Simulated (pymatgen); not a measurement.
# MnCuAs: X-ray powder diffraction

MnCuAs (space group Pnma, No. 62); a = 6.619 Å, b = 3.858 Å and c = 7.305 Å (computed by DFT). This is a computed pattern, not a measured one: kinematic X-ray intensities for Cu Kα₁ radiation (1.5406 Å) from 5° to 40°, with B factors of 1.0 to 1.3 Å² and neutral spherical atoms. Lines under 1 % of the strongest are left out.

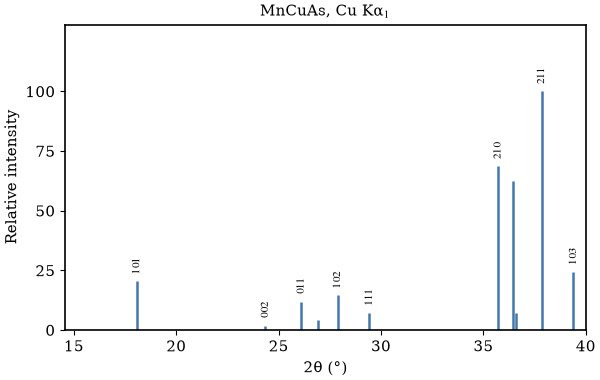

The strongest line is (211) at 2θ = 37.84°, which by Bragg's law belongs to a spacing of 2.376 Å. The next strongest, (210) at 35.71°, reaches 69 % of it. Towards low angles the pattern ends with (101) at 18.07°, from planes 4.905 Å apart.

Run time: 5.1 s on 1 thread of Arm Neoverse N1, shared host (pymatgen, X-ray powder pattern, MnCuAs).
